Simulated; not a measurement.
**InH₅O₄: reading failed and doubtful runs**

Aim: try 3 inputs for InH₅O₄ as typed, read how each ends, and find what has to change.

Method: the settings change from run to run; program: unnamed code, Gaussian basis.

1 further run of the same task is left out (for a known fault of the program).

## (1) The relaxed structure

The geometry comes from an earlier relaxation with PBE0-D4 in a triple-zeta def2 set; it is a stationary point, not always the lowest conformer. In takes a core potential in def2 sets; no spin-orbit term is included.

SMILES `[OH][In-]([OH])([OH])[OH2+]`, 10 atoms, charge 0, spin multiplicity 1.

Atoms are counted from 1 here; the program's logs count them from 0.

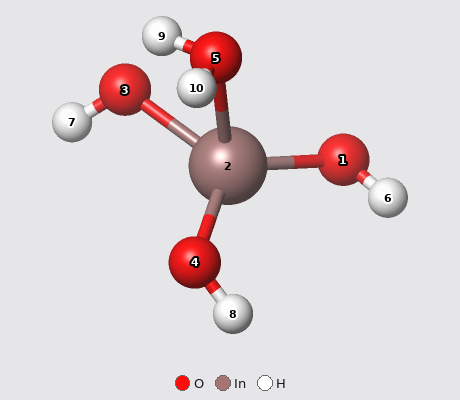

The structure; oxygen red, indium brown, hydrogen white; atoms are numbered from 1 in the order of the file.

As a file:

```xyz
10
charge 0, multiplicity 1
O    -1.7837    0.5299    1.5067
In   -0.2793   -0.2064    0.4539
O     1.5977   -0.0343    1.1461
O    -0.4892   -1.5018   -1.0542
O     0.6835    1.3659   -0.9480
H    -2.6283    0.4085    1.0672
H     2.0591   -0.8659    1.2662
H    -1.3565   -1.9072   -1.1106
H     1.5362    1.1998   -0.5035
H     0.7436    0.9605   -1.8208
```

## (2) Try 1

in.yaml reads:

```yaml
crystal:
  periodic: [false, false, false]
  atoms:
    - {symbol: O, position_ang: [-1.783668, 0.529926, 1.506699]}
    - {symbol: In, position_ang: [-0.279270, -0.206444, 0.453865]}
    - {symbol: O, position_ang: [1.597705, -0.034286, 1.146109]}
    - {symbol: O, position_ang: [-0.489218, -1.501840, -1.054240]}
    - {symbol: O, position_ang: [0.683463, 1.365907, -0.947989]}
    - {symbol: H, position_ang: [-2.628268, 0.408511, 1.067174]}
    - {symbol: H, position_ang: [2.059106, -0.865944, 1.266210]}
    - {symbol: H, position_ang: [-1.356541, -1.907200, -1.110627]}
    - {symbol: H, position_ang: [1.536238, 1.199830, -0.503508]}
    - {symbol: H, position_ang: [0.743552, 0.960541, -1.820795]}
basis:
  gaussian: {orbitals: def2-TZVPP, final_grid: {core_spheres: 8, valence_spheres: 7, degree: 23}}
total_charge: -1
magnetization: {spin_polarized: true, initial_magnetization: 2}
hamiltonian: {xc: {name: r2SCAN}}
correlation: {method: rpa}
```

Launch:

```bash
> dft run in.yaml --threads 4 --pin off --events-out ev --progress --plain --max-ram 10444MiB
```

The log of the run:

```text
Error: a molecule whose nuclei and cores have a total charge of 58 cannot have a net charge of -1 together with 2 unpaired electrons
```

Wall time 0.05 s (4 threads of Arm Neoverse N1, shared host).

What is wrong: Refused before any calculation. The number of unpaired electrons doesn't fit the electron count. To mend it, make charge and initial_magnetization agree: an even electron count takes an even number of unpaired electrons.

## (3) Try 2

in.yaml reads:

```yaml
crystal:
  periodic: [false, false, false]
  atoms:
    - {symbol: O, position_ang: [-1.637980, 0.424219, 1.658343]}
    - {symbol: In, position_ang: [-0.354306, -0.224244, 0.551413]}
    - {symbol: O, position_ang: [1.603029, -0.021758, 1.029783]}
    - {symbol: O, position_ang: [-0.568549, -1.328759, -0.993902]}
    - {symbol: O, position_ang: [0.822945, 1.349159, -1.156024]}
    - {symbol: H, position_ang: [-2.520521, 0.456155, 0.966000]}
    - {symbol: H, position_ang: [1.976178, -1.112117, 0.942826]}
    - {symbol: H, position_ang: [-1.351962, -2.010455, -1.016899]}
    - {symbol: H, position_ang: [1.880075, 1.075919, -0.444901]}
    - {symbol: H, position_ang: [0.661931, 0.754312, -2.007004]}
basis:
  gaussian: {orbitals: ANO-RCC-VTZP}
total_charge: -1
magnetization: {spin_polarized: true, initial_magnetization: 1}
hamiltonian: {xc: {name: PBE}, dispersion: d3bj}
relax: {f_tol: 0.001, max_steps: 3}
output: {forces: true}
```

The command is unchanged.

The log of the run:

```text
Functional definition: PBE
  name "PBE"
  cite "Perdew, Burke & Ernzerhof, Phys. Rev. Lett. 77, 3865 (1996) doi:10.1103/PhysRevLett.77.3865"
  parent pbe
  parameter kappa = 0.804
  parameter beta = 0.06672455060314922
  exchange = pbe_x(kappa = kappa, mu = beta*pi^2/3)
  correlation = pbe_c(beta = beta)
1773 factors; their error is unknown
mean field evaluation 1: about -168276.7437 eV, gradient 5.6e1 eV
mean field evaluation 2: about -168156.3343 eV, gradient 1.7e2 eV
mean field evaluation 4: about -168285.6935 eV, gradient 2.3e1 eV
mean field evaluation 8: about -168287.5870 eV, gradient 4.3e-1 eV
mean field evaluation 16: about -168287.5414 eV, gradient 1.5e-3 eV
mean field -168287.54143876 eV, -6184.4530784820 hartree, gradient 5.9e-5 eV, S^2 0.750937; 1 other end points of the search recorded, 0 dependent functions left out
the calculation of the forces begins
reference -168287.54150328 eV, -6184.4530808528 hartree; 44, 43 occupied and 214, 215 virtual orbitals, 1773 factors
relax step   1: F+E_penalty+E_count = -168287.71021510 eV  Δ(F+E_penalty+E_count) = +0.000e0 eV  max|allowed force component| = 7.314e0 eV/Å  Δτ_max = 0.0000 Å  (57 SCF iters, accepted)
these checks for a lower state are left out or cut short: starts, cluster_reference, orbital_swaps, neighbouring_geometries, increment
1773 factors; their error is unknown
mean field evaluation 32: about -168289.9115 eV, gradient 2.3e-2 eV
mean field -168289.86511410 eV, -6184.5384719755 hartree, gradient 1.3e-5 eV, S^2 0.750601; 0 other end points of the search recorded, 0 dependent functions left out
the calculation of the forces begins
reference -168289.86517887 eV, -6184.5384743557 hartree; 44, 43 occupied and 214, 215 virtual orbitals, 1773 factors
relax step   2: F+E_penalty+E_count = -168290.02536349 eV  Δ(F+E_penalty+E_count) = -2.315e0 eV  max|allowed force component| = 3.298e0 eV/Å  Δτ_max = 0.1944 Å  (44 SCF iters, accepted)
these checks for a lower state are left out or cut short: starts, cluster_reference, orbital_swaps, neighbouring_geometries, increment
1773 factors; their error is unknown
mean field -168290.36935691 eV, -6184.5570025571 hartree, gradient 1.2e-5 eV, S^2 0.750674; 0 other end points of the search recorded, 0 dependent functions left out
the calculation of the forces begins
reference -168290.36942240 eV, -6184.5570049638 hartree; 44, 43 occupied and 214, 215 virtual orbitals, 1773 factors
relax step   3: F+E_penalty+E_count = -168290.53031845 eV  Δ(F+E_penalty+E_count) = -5.050e-1 eV  max|allowed force component| = 2.328e0 eV/Å  Δτ_max = 0.2000 Å  (41 SCF iters, accepted)
Error: geometry relaxation did not converge after 3 steps: max|allowed force component| = 2.33e0 eV/Å (threshold 1.0e-3). Raise `relax.max_steps` over both its present limit and 3, loosen `relax.f_tol`, or start from a geometry closer to equilibrium. Where this run's directory can be resumed (`checkpoint.write`), a resume goes on for up to `relax.max_steps` more
```

Run time: 65 s. Hardware: 4 threads of Arm Neoverse N1, shared host; peak memory 0.86 GiB.

Diagnosis: It stopped unconverged. The relaxation is allowed too few steps for its threshold. The start was also shaken off the relaxed geometry, so there is far to go. It also asks for charge -1 and multiplicity 2, another species or state than the molecule above. Its coordinates are also moved off the relaxed structure. Fix: raise relax.max_steps, and set charge and spin to those of the species named.

## (4) Try 3

in.yaml reads:

```yaml
crystal:
  periodic: [false, false, false]
  atoms:
    - {symbol: O, position_ang: [-1.783668, 0.529926, 1.506699]}
    - {symbol: In, position_ang: [-0.279270, -0.206444, 0.453865]}
    - {symbol: O, position_ang: [1.597705, -0.034286, 1.146109]}
    - {symbol: O, position_ang: [-0.489218, -1.501840, -1.054240]}
    - {symbol: O, position_ang: [0.683463, 1.365907, -0.947989]}
    - {symbol: H, position_ang: [-2.628268, 0.408511, 1.067174]}
    - {symbol: H, position_ang: [2.059106, -0.865944, 1.266210]}
    - {symbol: H, position_ang: [-1.356541, -1.907200, -1.110627]}
    - {symbol: H, position_ang: [1.536238, 1.199830, -0.503508]}
    - {symbol: H, position_ang: [0.743552, 0.960541, -1.820795]}
basis:
  gaussian: {orbitals: x2c-TZVPPall, final_grid: {core_spheres: 1, valence_spheres: 1, degree: 3}}
hamiltonian: {xc: {name: PBE}}
output: {forces: true}
```

Same command.

The log of the run, shortened:

```text
Functional definition: PBE
  name "PBE"
  cite "Perdew, Burke & Ernzerhof, Phys. Rev. Lett. 77, 3865 (1996) doi:10.1103/PhysRevLett.77.3865"
  parent pbe
[...]
1452 factors; their error is unknown
[...]
a density is far from that of the atoms, so the factors are made again for it
2152 factors; integrals over basis functions are off by at most 4.9e-4 eV
[...]
mean field -168632.36575481 eV, -6197.1251383664 hartree, gradient 6.6e-5 eV, S^2 0.000000; 0 other end points of the search recorded, 0 dependent functions left out
[...]
reference -168632.36591860 eV, -6197.1251443855 hartree; 43, 43 occupied and 211, 211 virtual orbitals, 2152 factors
Total energy: -168632.36591860 eV, -6197.1251443855 hartree
Relativity: scalar
Atom 0 at    -1.783668     0.529926     1.506699 Å, force    21.109566     7.489317  -112.062807 eV/Å
Atom 1 at    -0.279270    -0.206444     0.453865 Å, force   141.590598   -25.005237   216.354721 eV/Å
Atom 2 at     1.597705    -0.034286     1.146109 Å, force   -86.816453   -32.421482   -71.906937 eV/Å
Atom 3 at    -0.489218    -1.501840    -1.054240 Å, force   -77.389430    15.354932   -54.201419 eV/Å
Atom 4 at     0.683463     1.365907    -0.947989 Å, force    -6.473037    -2.654049   -12.683021 eV/Å
Atom 5 at    -2.628268     0.408511     1.067174 Å, force     7.096993    -7.819733    -0.030704 eV/Å
Atom 6 at     2.059106    -0.865944     1.266210 Å, force    -6.943897    30.130536     9.595889 eV/Å
Atom 7 at    -1.356541    -1.907200    -1.110627 Å, force    28.903820     3.700371     6.258011 eV/Å
Atom 8 at     1.536238     1.199830    -0.503508 Å, force   -16.138686     4.511213     0.542729 eV/Å
Atom 9 at     0.743552     0.960541    -1.820795 Å, force    -4.939474     6.714132    18.133536 eV/Å
Dipole moment:    -0.095239    -0.401087    -0.098404 e Å
```

Run time: 35 s. Hardware: 4 threads of Arm Neoverse N1, shared host; peak memory 0.75 GiB.

**Diagnosis.** The run converged, but a converged run isn't a right one. The integration grid is far too coarse. Its energy carries the error of the grid. Fix: drop final_grid and take the default grid.

## (5) Summary

| try | level | ended | cause | time |
| --- | --- | --- | --- | --- |
| 1 | RPA/def2-TZVPP | refused | the number of unpaired electrons doesn't fit the electron count | 0.05 s |
| 2 | PBE/ANO-RCC-VTZP | not converged | the relaxation is allowed too few steps for its threshold | 65 s |
| 3 | PBE/x2c-TZVPPall | converged | the integration grid is far too coarse | 35 s |

In words: 1 refused, 1 not converged, 1 converged. A refusal costs next to no computing time. The dangerous case is the input that converges on a wrong geometry, charge, spin, basis or grid: often only a look at the input shows it.
